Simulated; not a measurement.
# NH (triplet): wave-function methods side by side, cc-pVDZ, part 2 of 2

Gaussian basis; cc-pVDZ, core rule «outside noble gas», up to 1 orbitals frozen. Earlier steps stand in the parts before.

### Step 11. CCSDTQ on UHF

File in.yaml:

```yaml
crystal:
  periodic: [false, false, false]
  atoms:
    - {symbol: N, position_ang: [0.000000, 0.000000, 0.000000]}
    - {symbol: H, position_ang: [0.000000, 0.000000, 1.039430]}
basis:
  gaussian: {orbitals: cc-pVDZ}
magnetization: {spin_polarized: true, initial_magnetization: 2}
correlation: {method: ccsdtq, electrons: outside_noble_gas}
```

The run is started by

```bash
$ dft run in.yaml --threads 1 --pin off --events-out ev --progress --plain --max-ram 2502MiB
```

What it wrote (excerpt; [...] marks lines left out):

```text
Functional definition: HF
  name "HF"
  cite "Fock, Z. Phys. 61, 126 (1930) doi:10.1007/BF01340294"
  parent pbe
[...]
308 factors; integrals over basis functions are off by at most 2.4e-7 eV
[...]
mean field -1495.71467239 eV, -54.9665003785 hartree, gradient 1.2e-6 eV, S^2 2.013899; 0 other end points of the search recorded, 0 dependent functions left out
1 core orbitals not correlated: weight in the atoms' cores, before any rotation towards them, 1.000 or more for the frozen orbitals, at most 0.000 for the correlated occupied ones
reference -1495.71467239 eV, -54.9665003785 hartree; 4, 2 occupied and 14, 16 virtual orbitals, 308 factors
second order -2.82449252 eV of doubles, -0.00000000 eV of singles
cycle   1  -3.22475761 eV  change   -4.0e-1 eV  update   3.7e-2
[...]
cycle  13  -3.41019664 eV  change    4.8e-7 eV  update   4.6e-7
Total energy: -1499.12486903 eV, -55.0918227934 hartree
```

Run time: 11 s. Hardware: 1 thread of Intel Xeon Platinum 8488C, shared host.

From the report: ⟨S²⟩ of the determinant 2.014 (pure triplet: 2.00); correlation -3.4102 eV; T1 0.008; largest double amplitude 0.05.

### Step 12. CASSCF and MRCISD+Q, 6 electrons in 5 orbitals

File in.yaml:

```yaml
crystal:
  periodic: [false, false, false]
  atoms:
    - {symbol: N, position_ang: [0.000000, 0.000000, 0.000000]}
    - {symbol: H, position_ang: [0.000000, 0.000000, 1.039430]}
basis:
  gaussian: {orbitals: cc-pVDZ}
magnetization: {spin_polarized: false, initial_magnetization: 2}
correlation: {method: fic_mrcisd_q, electrons: outside_noble_gas, active_space: {window: {electrons: 6, orbitals: 5}, shells: [{species: H, l: s, shell: 1}, {species: "N", l: s, shell: 2}, {species: "N", l: p, shell: 2}]}}
```

Same command.

What it wrote (excerpt; [...] marks lines left out):

```text
Functional definition: HF
  name "HF"
  cite "Fock, Z. Phys. 61, 126 (1930) doi:10.1007/BF01340294"
  parent pbe
[...]
308 factors; integrals over basis functions are off by at most 2.4e-7 eV
[...]
mean field -1495.52510847 eV, -54.9595340330 hartree, gradient 9.1e-7 eV, S^2 2.000000; 0 other end points of the search recorded, 0 dependent functions left out
reference -1495.52510847 eV, -54.9595340330 hartree; 5, 3 occupied and 14, 16 virtual orbitals, 308 factors
state -1496.23458886 eV, -54.9856069564 hartree
contracted CI cycle   1: correlation 0.00000000 eV, 0.0000000000 hartree, residual 1.60e1 eV
contracted CI cycle   2: correlation -2.73161055 eV, -0.1003848362 hartree, residual 2.54e0 eV
contracted CI cycle   3: correlation -2.80333239 eV, -0.1030205652 hartree, residual 4.53e-1 eV
contracted CI cycle   4: correlation -2.80610822 eV, -0.1031225751 hartree, residual 9.97e-2 eV
contracted CI cycle   5: correlation -2.80623719 eV, -0.1031273146 hartree, residual 2.01e-2 eV
contracted CI cycle   6: correlation -2.80624209 eV, -0.1031274945 hartree, residual 3.79e-3 eV
contracted CI cycle   7: correlation -2.80624225 eV, -0.1031275004 hartree, residual 5.93e-4 eV
state -1496.23458886 eV, -54.9856069564 hartree; corrected -1499.13550482 eV, -55.0922136518 hartree
Total energy: -1499.13550482 eV, -55.0922136518 hartree
Checks for a lower state left out: starts, orbital_swaps
```

Run time: 0.42 s. Hardware: 1 thread of Intel Xeon Platinum 8488C, shared host.

From the report: 24 determinants; active occupations 2.00, 1.97, 1.00, 1.00, 0.03.

### Step 13. CASSCF and NEVPT4(SD), 6 electrons in 5 orbitals

File in.yaml:

```yaml
crystal:
  periodic: [false, false, false]
  atoms:
    - {symbol: N, position_ang: [0.000000, 0.000000, 0.000000]}
    - {symbol: H, position_ang: [0.000000, 0.000000, 1.039430]}
basis:
  gaussian: {orbitals: cc-pVDZ}
magnetization: {spin_polarized: false, initial_magnetization: 2}
correlation: {method: fic_nevpt4_sd, electrons: outside_noble_gas, active_space: {window: {electrons: 6, orbitals: 5}, shells: [{species: H, l: s, shell: 1}, {species: "N", l: s, shell: 2}, {species: "N", l: p, shell: 2}]}}
```

Launched as before.

What it wrote:

```text
Functional definition: HF
  name "HF"
  cite "Fock, Z. Phys. 61, 126 (1930) doi:10.1007/BF01340294"
  parent pbe
  exchange = exact_x
  correlation = 0
308 factors; integrals over basis functions are off by at most 2.4e-7 eV
mean field evaluation 1: about -1495.2169 eV, gradient 8.7e0 eV
mean field evaluation 2: about -1495.2169 eV, gradient 8.7e0 eV
mean field evaluation 4: about -1495.5236 eV, gradient 4.7e-1 eV
mean field evaluation 8: about -1495.5251 eV, gradient 7.1e-5 eV
mean field -1495.52510847 eV, -54.9595340330 hartree, gradient 9.1e-7 eV, S^2 2.000000; 0 other end points of the search recorded, 0 dependent functions left out
reference -1495.52510847 eV, -54.9595340330 hartree; 5, 3 occupied and 14, 16 virtual orbitals, 308 factors
state -1496.23458886 eV, -54.9856069564 hartree
state -1496.23458886 eV, -54.9856069564 hartree; corrected -1499.09270421 eV, -55.0906407580 hartree
Total energy: -1499.09270421 eV, -55.0906407580 hartree
Checks for a lower state left out: starts, orbital_swaps
```

It took 0.42 s on 1 thread of Intel Xeon Platinum 8488C, shared host.

From the report: 24 determinants; active occupations 2.00, 1.97, 1.00, 1.00, 0.03.

### Step 14. CASSCF and NEVPT2, 6 electrons in 5 orbitals

File in.yaml:

```yaml
crystal:
  periodic: [false, false, false]
  atoms:
    - {symbol: N, position_ang: [0.000000, 0.000000, 0.000000]}
    - {symbol: H, position_ang: [0.000000, 0.000000, 1.039430]}
basis:
  gaussian: {orbitals: cc-pVDZ}
magnetization: {spin_polarized: false, initial_magnetization: 2}
correlation: {method: sc_nevpt2, electrons: outside_noble_gas, active_space: {window: {electrons: 6, orbitals: 5}, shells: [{species: H, l: s, shell: 1}, {species: "N", l: s, shell: 2}, {species: "N", l: p, shell: 2}]}}
```

The command is unchanged.

What it wrote:

```text
Functional definition: HF
  name "HF"
  cite "Fock, Z. Phys. 61, 126 (1930) doi:10.1007/BF01340294"
  parent pbe
  exchange = exact_x
  correlation = 0
308 factors; integrals over basis functions are off by at most 2.4e-7 eV
mean field evaluation 1: about -1495.2169 eV, gradient 8.7e0 eV
mean field evaluation 2: about -1495.2169 eV, gradient 8.7e0 eV
mean field evaluation 4: about -1495.5236 eV, gradient 4.7e-1 eV
mean field evaluation 8: about -1495.5251 eV, gradient 7.1e-5 eV
mean field -1495.52510847 eV, -54.9595340330 hartree, gradient 9.1e-7 eV, S^2 2.000000; 0 other end points of the search recorded, 0 dependent functions left out
reference -1495.52510847 eV, -54.9595340330 hartree; 5, 3 occupied and 14, 16 virtual orbitals, 308 factors
state -1496.23458886 eV, -54.9856069564 hartree
state -1496.23458886 eV, -54.9856069564 hartree; corrected -1498.58100400 eV, -55.0718361225 hartree
Total energy: -1498.58100400 eV, -55.0718361225 hartree
Checks for a lower state left out: starts, orbital_swaps
```

It took 0.15 s on 1 thread of Intel Xeon Platinum 8488C, shared host.

From the report: 24 determinants; active occupations 2.00, 1.97, 1.00, 1.00, 0.03.

### Step 15. Full CI

File in.yaml:

```yaml
crystal:
  periodic: [false, false, false]
  atoms:
    - {symbol: N, position_ang: [0.000000, 0.000000, 0.000000]}
    - {symbol: H, position_ang: [0.000000, 0.000000, 1.039430]}
basis:
  gaussian: {orbitals: cc-pVDZ}
magnetization: {spin_polarized: false, initial_magnetization: 2}
correlation: {method: fci, electrons: outside_noble_gas}
```

Same command.

What it wrote:

```text
Functional definition: HF
  name "HF"
  cite "Fock, Z. Phys. 61, 126 (1930) doi:10.1007/BF01340294"
  parent pbe
  exchange = exact_x
  correlation = 0
308 factors; integrals over basis functions are off by at most 2.4e-7 eV
mean field evaluation 1: about -1495.2169 eV, gradient 8.7e0 eV
mean field evaluation 2: about -1495.2169 eV, gradient 8.7e0 eV
mean field evaluation 4: about -1495.5236 eV, gradient 4.7e-1 eV
mean field evaluation 8: about -1495.5251 eV, gradient 7.1e-5 eV
mean field -1495.52510847 eV, -54.9595340330 hartree, gradient 9.1e-7 eV, S^2 2.000000; 0 other end points of the search recorded, 0 dependent functions left out
mean field evaluation 16: about -1495.7145 eV, gradient 1.4e-1 eV
1 core orbitals not correlated: weight in the atoms' cores, before any rotation towards them, 1.000 or more for the frozen orbitals, at most 0.000 for the correlated occupied ones
reference -1495.52510847 eV, -54.9595340330 hartree; 4, 2 occupied and 14, 16 virtual orbitals, 308 factors
state -1499.12309637 eV, -55.0917576493 hartree
Total energy: -1499.12309637 eV, -55.0917576493 hartree
```

Wall time 1.1 s (1 thread of Intel Xeon Platinum 8488C, shared host).

From the report: 166,400 determinants, symmetry A2.

### Step 16. How many determinants matter

Natural occupations of the FCI state about the gap (report; correlated orbitals 1 to 10): 1.972, 1.958, 0.993, 0.993, 0.032, 0.011, 0.007, 0.007, 0.006, 0.004. The count of effectively unpaired electrons, Σ n²(2 − n)², is 2.01; a single determinant of this spin has 2.

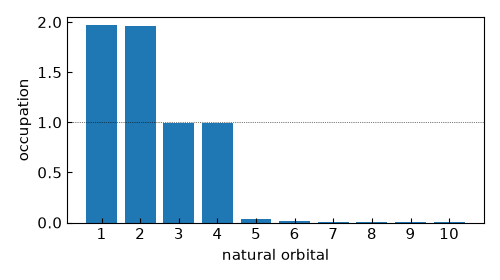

Natural occupations of the FCI state.

### Step 17. The ladder

The yardstick is full CI for this spin, exact in this basis with these frozen cores. Rows without a time come out of other runs: HF, MP2 and CCSD of CCSD(T), CCSDT of CCSDT(Q), CASSCF and MRCISD of the multireference runs.

Differences are taken before rounding.

```csv
method,energy from the lowest RHF (meV),from FCI (meV),time
RHF,0.0,+3598.0,
UHF,-189.6,+3408.4,
RMP2,-3011.2,+586.8,
UMP2,-3014.1,+583.9,
CISD,-3473.0,+125.0,0.48 s
RCCSD,-3543.9,+54.0,
UCCSD,-3547.2,+50.8,
RCCSD(T),-3587.0,+11.0,0.39 s
UCCSD(T),-3588.6,+9.4,0.27 s
BCCD(T),-3587.2,+10.8,0.4 s
RCCSDT,-3595.0,+3.0,
UCCSDT,-3596.4,+1.6,
CISDTQ,-3597.1,+0.9,1.2 s
RCCSDT(Q),-3598.1,-0.1,1.6 s
UCCSDT(Q),-3599.3,-1.3,1.5 s
RCCSDTQ,-3598.5,-0.5,13 s
UCCSDTQ,-3599.8,-1.8,11 s
CASSCF valence,-709.5,+2888.5,
NEVPT2 valence,-3055.9,+542.1,0.15 s
NEVPT4(SD) valence,-3567.6,+30.4,0.42 s
MRCISD valence,-3515.7,+82.3,
MRCISD+Q valence,-3610.4,-12.4,0.42 s
FCI,-3598.0,0,1.1 s
```

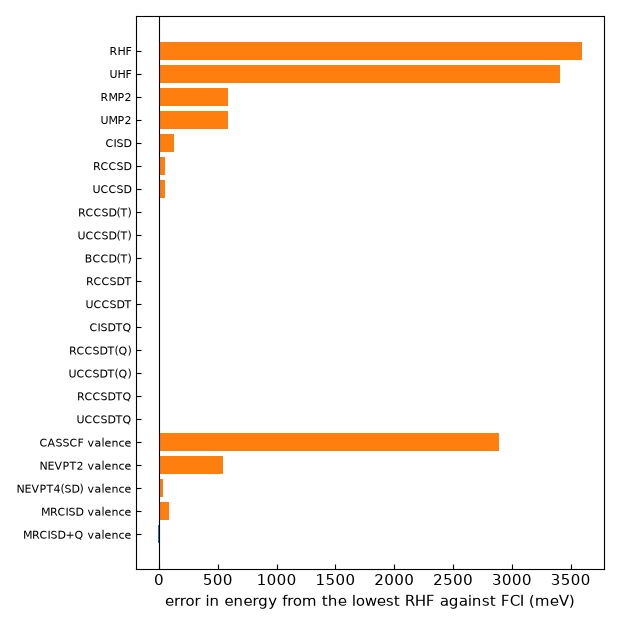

Deviations from FCI, method by method.

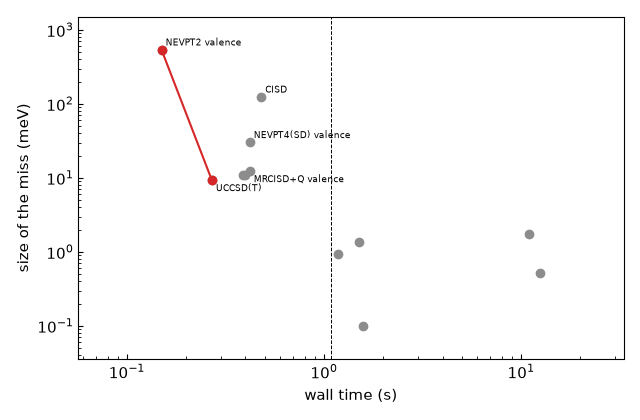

Miss against cost. Red marks the levels that no quicker level drawn beats (of those quicker than the yardstick), and the dashed line is the time of FCI. Only those levels and the largest misses are named. Misses under 0.1 meV are drawn at that value. Times are from a shared host. Runs this short are mostly start-up, so their order is noise.

With the free atoms at the same levels and basis (separate runs), the atomisation energy is 3.100 eV at FCI, 3.092 eV at RCCSD(T), 3.092 eV at UCCSD(T), 1.955 eV at RHF.

### Step 18. Results

The summary covers parts 1 to 2.

```
                         quantity                                                                                                                              value
         FCI below the RHF energy                                                                                                                         -3.5980 eV
                    RMP2 from FCI                                                                                                                         +586.8 meV
                    UMP2 from FCI                                                                                                                         +583.9 meV
                   RCCSD from FCI                                                                                                                          +54.0 meV
                RCCSD(T) from FCI                                                                                                                          +11.0 meV
                UCCSD(T) from FCI                                                                                                                           +9.4 meV
               RCCSDT(Q) from FCI                                                                                                                           -0.1 meV
               UCCSDT(Q) from FCI                                                                                                                           -1.3 meV
          NEVPT2 valence from FCI                                                                                                                         +542.1 meV
      NEVPT4(SD) valence from FCI                                                                                                                          +30.4 meV
        MRCISD+Q valence from FCI                                                                                                                          -12.4 meV
levels within 1 kcal/mol (43 meV)  RCCSD(T), UCCSD(T), BCCD(T), RCCSDT, UCCSDT, CISDTQ, RCCSDT(Q), UCCSDT(Q), RCCSDTQ, UCCSDTQ, NEVPT4(SD) valence, MRCISD+Q valence
                    T1 diagnostic                                                                                                                              0.018
   effectively unpaired electrons                                                                                                                               2.01
```

In words: RCCSD(T) misses by +11.0 meV, 0.3 % of the correlation energy. MRCISD+Q valence falls below full CI: the +Q correction isn't variational, and the cores differ from full CI's. One determinant dominates. Of the multireference levels listed MRCISD+Q valence comes nearest in total energy (-12.4 meV), which doesn't show that its space is the better one. These misses are within one basis, not against nature; the frozen cores of restricted and unrestricted runs differ, which can shift their rows.
